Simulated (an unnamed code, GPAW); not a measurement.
# Polarisability and absorbance of two-dimensional Sn2SO (model structure), part 2 of 2

Wanted: the polarisability per area and the absorbance of a Sn2SO (model structure) sheet. The structure is a model built here, which may or may not match a known phase. The cell is first relaxed with the unnamed code.

GPAW 26.7.0; DFT, PBE, plane-wave PAW (GPAW data sets), scalar-relativistic, RPA, optical limit.

So far: Set-up; Relaxation.

**3. Ground state**

The self-consistent density comes first; it also tells whether there is a gap, which decides the occupations and the need for a Drude term.

This step: DFT, PBE, plane-wave PAW (GPAW data sets), scalar-relativistic, ground state (GPAW 26.7.0).

The cell differs from the one that the last finished run ended in (c 29.230 → 18.925 Å).

Input file gs.py:

```python
from ase import Atoms
from ase.dft.bandgap import bandgap
from gpaw import GPAW, PW, FermiDirac

atoms = Atoms(['Sn', 'Sn', 'S', 'O'],
              cell=[[4.75883142, 0.00000000, 0.00000000],
                    [0.00000000, 3.64044606, 0.00000000],
                    [0.00000000, 0.00000000, 18.92544000]],
              scaled_positions=[[0.88132196, 0.00000000, 0.57234998],
                                [0.51649877, 0.50000000, 0.42765002],
                                [0.13596949, 0.00000000, 0.45066931],
                                [0.66440977, 0.50000000, 0.53547356]],
              pbc=[True, True, False])
atoms.calc = GPAW(mode=PW(450), xc='PBE', kpts={'size': (5, 6, 1), 'gamma': True},
                  occupations=FermiDirac(0.05), maxiter=150, txt='gs.txt')
print('energy (eV)', atoms.get_potential_energy())
print('Fermi level (eV)', atoms.calc.get_fermi_level())
print('valence electrons', atoms.calc.get_number_of_electrons())
print('gap (eV)', bandgap(atoms.calc, output=None)[0])
print('direct gap (eV)', bandgap(atoms.calc, direct=True, output=None)[0])
atoms.calc.write('gs.gpw')
```

The run is started by

```
$ OMP_NUM_THREADS=1 python gs.py
```

Numbers of over 12 decimals in the logs are rounded to 6 here.

The log of the run:

```text
__  _  _
 | _ |_)|_||  |
 |__||  | ||/\| - 26.7.0

Versions:
  Python: 3.12.14
  ASE:    3.29.0
  Numpy:  2.5.5
  Scipy:  1.18.1
  Libxc:  7.0.0

Input parameters:
  mode=PW(ecut=450.000000),
  kpts=MonkhorstPack(size=(5, 6, 1), gamma=True),
  maxiter=150,
  occupations=Occupations(name='fermi-dirac', width=0.05, fixmagmom=False),
  xc=XC(name='PBE')

Diagonalizing LCAO Hamiltonian
Converting LCAO to pw mode
   .-----------.
  /|           |
 * |           |
 | |           |
 | |           |
 | |           |
 | |           |
 | |           |
 | |           |
 | |           |
 | |           |
 | |           |
 | |      O Sn |
 | |           |
 | |    Sn     |
 | S           |
 | |           |
 | |           |
 | |           |
 | |           |
 | |           |
 | |           |
 | |           |
 | .-----------.
 |/           /
 *-----------*

Atoms  # Å, Bohr magnetons
|   | symbol |        x |        y |         z |    initial magnetic moments |
| 0 |     Sn | 4.194063 | 0.000000 | 10.831975 | ( 0.0000,  0.0000,  0.0000) |
| 1 |     Sn | 2.457931 | 1.820223 |  8.093465 | ( 0.0000,  0.0000,  0.0000) |
| 2 |      S | 0.647056 | 0.000000 |  8.529115 | ( 0.0000,  0.0000,  0.0000) |
| 3 |      O | 3.161814 | 1.820223 | 10.134073 | ( 0.0000,  0.0000,  0.0000) |

Unit cell  # Å
| periodic |        x |        y |         z |   lengths |    angles |
|      yes | 4.758831 | 0.000000 |  0.000000 |  4.758831 | 90.000000 |
|      yes | 0.000000 | 3.640446 |  0.000000 |  3.640446 | 90.000000 |
|       no | 0.000000 | 0.000000 | 18.925440 | 18.925440 | 90.000000 |

Number of symmetries: 2
Symmetry operations  # r_c * U_cc + t_c -> r_c
|   | kind |            matrix            |
| 0 |  E   |  1, 0, 0,  0, 1, 0,  0, 0, 1 |
| 1 |  σ   |  1, 0, 0,  0,-1, 0,  0, 0, 1 |

BZ-sampling:
  Number of BZ points: 30
  Number of IBZ points: 12

  Monkhorst-Pack size: [5, 6, 1]
  Monkhorst-Pack shift: [0.0, 0.083333, 0.0]

K-points  # in reciprocal-cell coordinates
|     |                                coordinates |     weight |
|   0 | (  0.00000000,   0.00000000,   0.00000000) | 0.03333333 |
|   1 | (  0.00000000,   0.16666667,   0.00000000) | 0.06666667 |
|   2 | (  0.00000000,   0.33333333,   0.00000000) | 0.06666667 |
|   3 | (  0.00000000,   0.50000000,   0.00000000) | 0.03333333 |
|   4 | (  0.20000000,   0.00000000,   0.00000000) | 0.06666667 |
|   5 | (  0.20000000,   0.16666667,   0.00000000) | 0.13333333 |
|   6 | (  0.20000000,   0.33333333,   0.00000000) | 0.13333333 |
|   7 | (  0.20000000,   0.50000000,   0.00000000) | 0.06666667 |
|   8 | (  0.40000000,   0.00000000,   0.00000000) | 0.06666667 |
|   9 | (  0.40000000,   0.16666667,   0.00000000) | 0.13333333 |
| ... |                                            |            |
|  11 | (  0.40000000,   0.50000000,   0.00000000) | 0.06666667 |

Plane wave coefficients: 7137
Cutoff: 450.000000 eV

Spin-components: 1 (collinear spins)
Bands:           26
Projectors:      22
Spin-degeneracy: 2
Datatype:        complex128

Parallelization:
  kpt:    1
  domain: 1
  band:   1

Density:
  Valence electrons: 40.0
  Components: 1
  Grid points: [24 18 96]
  Charge: 0.0  # |e|

Potential:
  Grid points: [24 18 96]

species:
  Sn:
    name:    Tin
    id:
    Z:       50.0
    valence: 14
    core:    36
    charge:  0.0  # [|e|]
    compensation charges:
      type: gauss
      rc: 0.38  # [Å]
      lmax: 2
    cutoffs:
      filter: 2.23  # [Å]
      core: 2.35  # [Å]
    projectors
    | kind |    occ | energy [eV] | rcut [Å] |
    |   5s |  2.000 |     -10.538 |    1.201 |
    |   5p |  2.000 |      -3.696 |    1.270 |
    |   4d | 10.000 |     -25.845 |    1.185 |
    |    s |        |      16.674 |    1.201 |
    |    p |        |      23.515 |    1.270 |
    |    d |        |       1.367 |    1.185 |

    Using partial waves for Sn as LCAO basis

  S:
    name:    Sulfur
    id:
    Z:       16.0
    valence: 6
    core:    10
    charge:  0.0  # [|e|]
    compensation charges:
      type: gauss
      rc: 0.24  # [Å]
      lmax: 2
    cutoffs:
      filter: 1.77  # [Å]
      core: 1.66  # [Å]
    projectors
    | kind |    occ | energy [eV] | rcut [Å] |
    |   3s |  2.000 |     -17.254 |    0.974 |
    |   3p |  4.000 |      -7.008 |    0.979 |
    |    s |        |       9.957 |    0.974 |
    |    p |        |      20.203 |    0.979 |
    |    d |        |       0.000 |    0.900 |

    Using partial waves for S as LCAO basis

  O:
    name:    Oxygen
    id:
    Z:       8.0
    valence: 6
    core:    2
    charge:  0.0  # [|e|]
    compensation charges:
      type: gauss
      rc: 0.21  # [Å]
      lmax: 2
    cutoffs:
      filter: 1.17  # [Å]
      core: 0.83  # [Å]
    projectors
    | kind |    occ | energy [eV] | rcut [Å] |
    |   2s |  2.000 |     -23.961 |    0.688 |
    |   2p |  4.000 |      -9.029 |    0.598 |
    |    s |        |       3.251 |    0.688 |
    |    p |        |      18.182 |    0.598 |
    |    d |        |       0.000 |    0.619 |

    Using partial waves for O as LCAO basis

Reference energy: -348919.858813  # eV

eigensolver:
  PPCG
  Converge bands: occupied
  niter=2

density mixing:
  MSR1-Mixer
  Pratt-step length: 0.05
  Maximum mixing coefficient: 0.75
  Old densities: 10
  SVD Regularization: 0.005
  Good broyden scale: 1.0
  Trust region scale: 1.0
  Backstep threshold: 4.0
  History deletion threshold: 6.0
  Fourier metric: weight=20.0, sigma=0.015

occupation numbers:
  Fermi-Dirac:
    width: 0.0500  # eV

poisson solver:
  ecut: 3600.000000  # eV

xc functional:
  name: PBE with 2 nearest neighbor stencil

convergence criteria:
- Maximum [total energy] change in last 3 cyles: 0.0005 eV / valence electron
- Maximum integral of absolute [dens]ity change: 0.0001 electrons / valence electron
- Maximum integral of absolute [eigenst]ate change: 4e-08 eV^2 / valence electron
maximum number of iterations: 150

SCF iterations
|iter     |      energy | eigst |  dens |
|iter:   1||  -21.473765 | +0.01 |       |
|iter:   2||  -20.825402 | -1.32 | -1.07 |
|iter:   3||  -19.402327 | -0.97 | -1.12 |
|iter:   4||  -19.374153 | -2.29 | -1.55 |
|iter:   5||  -19.369165 | -2.58 | -1.78 |
|iter:   6||  -19.365840c| -2.98 | -2.26 |
|iter:   7||  -19.365288c| -4.07 | -2.69 |
|iter:   8||  -19.365334c| -5.19 | -3.11 |
|iter:   9||  -19.365341c| -5.94 | -3.54 |
|iter:  10||  -19.365342c| -6.97 | -4.13c|
|iter:  11||  -19.365342c| -7.54c| -4.79c|

Converged in 11 steps
Energy contributions relative to reference atoms: (reference = -348919.858813)

Energy contributions:
  Kinetic:          22.001619
  Coulomb:         -22.286762
  Zero:             -0.028244
  External:          0.000000
  Xc:              -19.051954
  Entropy:          -0.000000
  Spinorbit:         0.000000
  ----------------------------
  Free energy:     -19.365342
  Extrapolated:    -19.365342

dipole moment: (2.927197, -23.974439, 0.048251)  # |e|*Ang

Fermi level: -1.575
Eigenvalues  # (at kpt = [0.000, 0.000, 0.000])
| band index |      eig [eV] | occ [0-2] |
|          0 |       -23.247 |     2.000 |
|        ... |               |           |
|         12 |        -9.237 |     2.000 |
|         13 |        -6.554 |     2.000 |
|         14 |        -6.211 |     2.000 |
|         15 |        -5.783 |     2.000 |
|         16 |        -5.188 |     2.000 |
|         17 |        -3.772 |     2.000 |
|         18 |        -3.315 |     2.000 |
|         19 |        -2.523 |     2.000 |
|         20 |        -0.046 |     0.000 |
|         21 |         0.830 |     0.000 |
|         22 |         1.755 |     0.000 |
|         23 |         2.267 |     0.000 |
|         24 |         2.696 |     0.000 |
|         25 |         2.908 |     0.000 |

Gap: 1.791 eV
Transition (v -> c):
  (s=0, k=0, n=19, [0.00, 0.00, 0.00]) -> (s=0, k=3, n=20, [0.00, 0.50, 0.00])
Direct/indirect transitions are different
Direct gap: 1.915 eV
Transition at: (s=0, k=3, n=19, [0.00, 0.50, 0.00])
vacuum-level: 2.679  # V

--- standard output ---
energy (eV) -19.365342
Fermi level (eV) -1.574962
valence electrons 40.0
gap (eV) 1.790526
direct gap (eV) 1.914686
```

This step gave:

- energy: -19.37 eV
- Fermi energy: -1.575 eV
- gap on the k-mesh: 1.791 eV
- direct gap on the mesh: 1.915 eV
- electrons: 40

There is a gap, 1.79 eV on this mesh (points off the mesh can give less), so no carriers' term is needed.

**4. Bands for the response**

The response needs many more empty bands than the density does.

This step: DFT, PBE, plane-wave PAW (GPAW data sets), scalar-relativistic, bands at fixed density (GPAW 26.7.0).

Input file nscf.py:

```python
from ase.dft.bandgap import bandgap
from gpaw import GPAW, FermiDirac

calc = GPAW('gs.gpw').fixed_density(kpts={'size': (12, 15, 1), 'gamma': True}, nbands=46, convergence={'bands': 40},
                                    occupations=FermiDirac(0.001), txt='nscf.txt')
print('gap (eV)', bandgap(calc, output=None)[0])
print('direct gap (eV)', bandgap(calc, direct=True, output=None)[0])
calc.write('full.gpw', mode='all')
```

The run is started by

```
$ OMP_NUM_THREADS=1 python nscf.py
```

The log of the run:

```text
Diagonalizing LCAO Hamiltonian
Converting LCAO to pw mode
convergence criteria:
- Maximum integral of absolute [eigenst]ate change: 4e-08 eV^2 / valence electron
maximum number of iterations: 150

SCF iterations
|iter     |      energy | eigst |  dens |
|iter:   1||             | +2.88 |       |
|iter:   2||             | +1.51 |       |
|iter:   3||             | +0.88 |       |
|iter:   4||             | +0.03 |       |
|iter:   5||             | -0.88 |       |
|iter:   6||             | -1.65 |       |
|iter:   7||             | -2.43 |       |
|iter:   8||             | -3.10 |       |
|iter:   9||             | -3.83 |       |
|iter:  10||             | -4.49 |       |
|iter:  11||             | -5.20 |       |
|iter:  12||             | -5.87 |       |
|iter:  13||             | -6.56 |       |
|iter:  14||             | -7.15 |       |
|iter:  15||             | -7.56c|       |
SCF steps: 15
  __  _  _
 | _ |_)|_||  |
 |__||  | ||/\| - 26.7.0

Versions:
  Python: 3.12.14
  ASE:    3.29.0
  Numpy:  2.5.5
  Scipy:  1.18.1
  Libxc:  7.0.0

Input parameters:
  mode=PW(ecut=450.000000),
  convergence={'bands': 40},
  gpts=array([24, 18, 96]),
  kpts=MonkhorstPack(size=(12, 15, 1), gamma=True),
  maxiter=150,
  nbands=46,
  occupations=Occupations(name='fermi-dirac', width=0.001, fixmagmom=False),
  parallel={},
  xc=XC(name='PBE')

--- standard output ---
gap (eV) 1.804277
direct gap (eV) 1.931553
```

This step gave:

* gap on the k-mesh: 1.804 eV
* direct gap on the mesh: 1.932 eV

**5. Dielectric function, RPA**

Transitions between filled and empty bands, summed over the zone, give the optical response, so mesh, band count and broadening shape it.

The induced potential is part of this response.

This step: DFT, PBE, plane-wave PAW (GPAW data sets), scalar-relativistic, RPA, optical limit (GPAW 26.7.0).

Input file df.py:

```python
from gpaw.response.df import DielectricFunction

df = DielectricFunction('full.gpw', frequencies={'type': 'nonlinear', 'domega0': 0.03, 'omega2': 8},
                        ecut=50,
                        eta=0.15,
                        nbands=40,
                        truncation='2D',
                        txt='df.txt')
for direction in ['x', 'y', 'z']:
    df.get_polarizability(xc='RPA', direction=direction, filename=f'df_{direction}.csv')
```

The run is started by

```
$ OMP_NUM_THREADS=1 python df.py
```

The log of the run:

```text
Using integrator: PointIntegrator
NonLinearFrequencyDescriptor(from 0.000 to 32.540 eV, 405 points)
Nonperiodic BCs:  [False False  True]
Using integrator: PointIntegrator
NonLinearFrequencyDescriptor(from 0.000 to 32.540 eV, 405 points)
Nonperiodic BCs:  [False False  True]

Calculating chi0 body with:
    Ground state adapter containing:
    Number of spins: 1
    Number of kpoints: 180
    Number of irreducible kpoints: 56
    Number of completely occupied states: 20
    Number of partially occupied states: 20

    Linear response parametrization:
    q_c: [0.0, 0.0, 0.0]
    Number of frequency points: 405
    Planewave cutoff: 50.0
    Number of bands: 40
    Number of planewaves: 257
    Broadening (eta): 0.15

Integrating chi0 body.

Symmetries of q_c:
    Direct symmetries (Uq -> q): 2
    Indirect symmetries (TUq -> q): 2
In total 4 allowed symmetries.

56 groups of equivalent kpoints. 68.888889% reduction.

Integral kind: spectral function

Calculating chi0 optical extensions with:
    Ground state adapter containing:
    Number of spins: 1
    Number of kpoints: 180
    Number of irreducible kpoints: 56
    Number of completely occupied states: 20
    Number of partially occupied states: 20

    Linear response parametrization:
    Number of frequency points: 405
    Planewave cutoff: 50.0
    Number of bands: 40
    Number of planewaves: 257
    Broadening (eta): 0.15
Integrating chi0 head and wings.

Symmetries of q_c:
    Direct symmetries (Uq -> q): 2
    Indirect symmetries (TUq -> q): 2
In total 4 allowed symmetries.

56 groups of equivalent kpoints. 68.888889% reduction.

Integral kind: spectral function wings
```

This step gave:

| Property | Result |
| --- | --- |
| static polarisability along x | 2.527 Å |
| strongest absorbance peak | 5.274 eV |
| peak absorbance | 10.10 % |

Some rows of df_x.csv (energy; Re and Im without local fields; Re and Im with them):

```text
0.000000, 3.219377, -0.000000, 2.526576, -0.000000
0.273828, 3.236864, 0.019505, 2.539335, 0.014232
0.555532, 3.293182, 0.041671, 2.580430, 0.030412
0.845458, 3.398382, 0.069826, 2.657222, 0.050996
1.143969, 3.572255, 0.110736, 2.784277, 0.081035
1.451455, 3.856980, 0.182644, 2.992949, 0.134396
1.768324, 4.360179, 0.363405, 3.364435, 0.271805
2.095014, 5.090296, 1.276434, 3.885951, 0.992008
2.431988, 4.837535, 2.231067, 3.609284, 1.600471
2.779740, 4.612424, 3.036707, 3.479174, 2.159127
3.138794, 4.400048, 3.578797, 3.091647, 2.484304
3.509712, 3.310464, 5.965302, 2.792177, 3.683471
3.893091, 1.114686, 4.985180, 1.151530, 3.677461
4.289570, 0.236312, 5.493989, 1.175341, 3.707275
4.699832, -0.610948, 3.850296, 0.295829, 3.100061
5.124608, -0.809550, 3.995148, 0.254948, 3.166786
5.564682, -1.504055, 2.690040, -0.916593, 2.554349
6.020896, -0.821022, 2.184799, -0.516161, 1.803391
6.494155, -1.242254, 1.948799, -0.578988, 1.699427
6.985432, -1.111157, 1.512477, -0.494507, 1.626114
```

Values under the direct gap are tails of Lorentzian lines. Table of absorbance of the free sheet by photon energy; read off at these points:

| photon energy (eV) | E ∥ x (%) | E ∥ y (%) |
| --- | --- | --- |
| 0.00 | 0 | 0 |
| 0.50 | 0.00861 | 0.0100 |
| 1.00 | 0.0414 | 0.0497 |
| 1.50 | 0.140 | 0.191 |
| 2.00 | 0.824 | 1.49 |
| 2.50 | 2.68 | 2.46 |
| 3.00 | 4.62 | 4.84 |
| 3.50 | 7.52 | 6.54 |
| 3.76 | 8.67 | 7.82 |
| 4.00 | 7.71 | 7.66 |
| 4.33 | 9.35 | 9.31 |
| 4.50 | 8.83 | 8.69 |
| 5.00 | 8.56 | 10.7 |
| 5.27 | 10.1 | 11.7 |
| 5.50 | 8.72 | 14.0 |
| 6.00 | 6.43 | 10.9 |
| 6.50 | 6.55 | 8.62 |
| 7.00 | 6.74 | 7.39 |

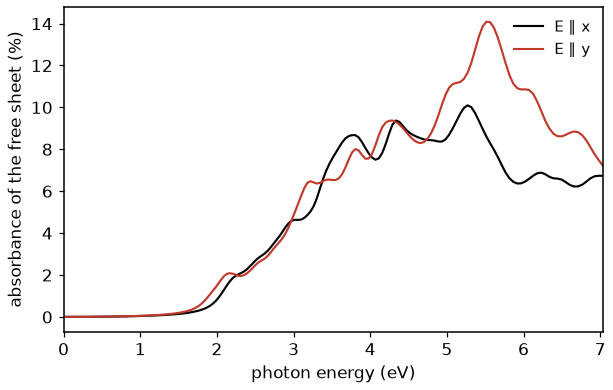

Absorbance of the free sheet against photon energy.

The Im polarisability per area has structure finer than the step of the table below, so its rows give means over 0.5 eV, whole bins alone (the curve runs from 0 to 7.04 eV). Peaks (eV: height): E ∥ x 3.72: 4.00, 4.33: 3.76; E ∥ y 4.24: 3.83, 5.51: 4.70.

Values under the direct gap are tails of Lorentzian lines. The Im polarisability per area by photon energy; means over each step:

| photon energy (eV) | E ∥ x (Å) | E ∥ y (Å) | E ∥ z (Å) |
| --- | --- | --- | --- |
| 0.5 | 0.0274 | 0.0320 | 5.4e-4 |
| 1.0 | 0.0665 | 0.0805 | 0.00116 |
| 1.5 | 0.157 | 0.226 | 0.00205 |
| 2.0 | 0.742 | 1.12 | 0.00506 |
| 2.5 | 1.71 | 1.58 | 0.0109 |
| 3.0 | 2.44 | 2.69 | 0.0140 |
| 3.5 | 3.54 | 3.23 | 0.0268 |
| 4.0 | 3.48 | 3.52 | 0.0313 |
| 4.5 | 3.41 | 3.38 | 0.0530 |
| 5.0 | 3.07 | 3.64 | 0.0810 |
| 5.5 | 2.75 | 4.35 | 0.107 |
| 6.0 | 1.86 | 3.22 | 0.107 |
| 6.5 | 1.68 | 2.35 | 0.120 |

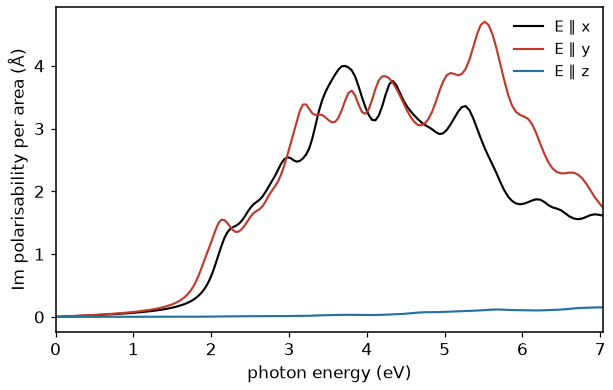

Im polarisability per area, plotted against photon energy.

Table of Re polarisability per area by photon energy:

| photon energy (eV) | E ∥ x (Å) | E ∥ y (Å) | E ∥ z (Å) |
| --- | --- | --- | --- |
| 0.0 | 2.53 | 2.84 | 0.381 |
| 0.5 | 2.57 | 2.89 | 0.382 |
| 1.0 | 2.72 | 3.06 | 0.385 |
| 1.5 | 3.04 | 3.47 | 0.390 |
| 2.0 | 3.80 | 4.04 | 0.399 |
| 2.5 | 3.57 | 3.75 | 0.405 |
| 3.0 | 3.11 | 3.94 | 0.415 |
| 3.5 | 2.83 | 2.59 | 0.429 |
| 4.0 | 1.08 | 2.16 | 0.436 |
| 4.5 | 0.432 | 1.08 | 0.466 |
| 5.0 | 0.314 | 1.41 | 0.462 |
| 5.5 | -0.878 | 0.168 | 0.463 |
| 6.0 | -0.539 | -1.06 | 0.447 |
| 6.5 | -0.580 | -1.10 | 0.476 |
| 7.0 | -0.498 | -1.27 | 0.469 |

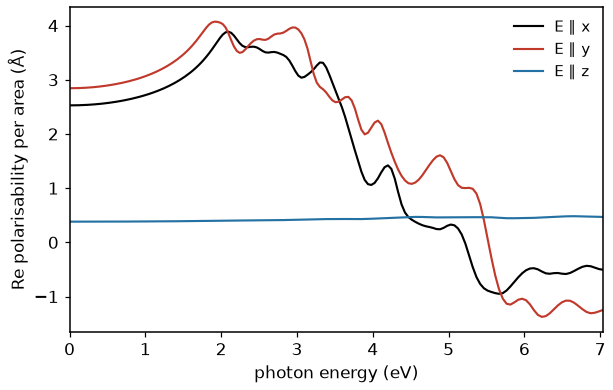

Re polarisability per area, plotted against photon energy.

**6. What came out**

```json
{"static polarisability along x": "2.53 Å", "strongest absorbance peak": "5.27 eV", "peak absorbance": "10.1 %"}
```

In words: At this level (PBE, RPA) the Sn2SO sheet has a static in-plane polarisability of 2.53 Å and absorbs 2.0 % of green light at normal incidence (E ∥ x). In the base run the highest peak of the absorbance is 10.1 % of normally incident light, at 5.27 eV (E ∥ x, up to 7 eV). On the mesh the gap is 1.80 eV and the least direct gap 1.93 eV, so on this mesh the band edges lie at different points. Excitons and phonon-assisted transitions are missing; PBE gaps are as a rule too small, which pulls the onset down and the polarisability up. Spin-orbit coupling is left out although heavy atoms are present. The sum runs over mesh points, so small or evenly spaced maxima can still be ripples of the mesh. The curves end at 7 eV, about where the summed bands run out. GPAW gives the polarisability directly, with the Coulomb interaction cut off across the sheet. In this version of GPAW the matrix elements of the optical limit are incomplete, which can lower ε − 1 by up to a tenth where first-row anions or d states rule, and shift it by more in d metals. Besides steps told in other documents, this task had 2 steps that the program refused or didn't finish and 2 runs with a known fault of program or setting; those not told in a step above aren't shown.

[Machine, clock and banner lines and Python warnings are left out of the logs.]

[Logs are printed without paths, hosts, clocks, repeated set-up lines and the standing remarks that a program may print on its own settings, such as how far it seeks lower states.]

[Hosts, paths, dates, database ids (printed as entryN), source tags and the programs' standing remarks are cut or masked in the printed files.]
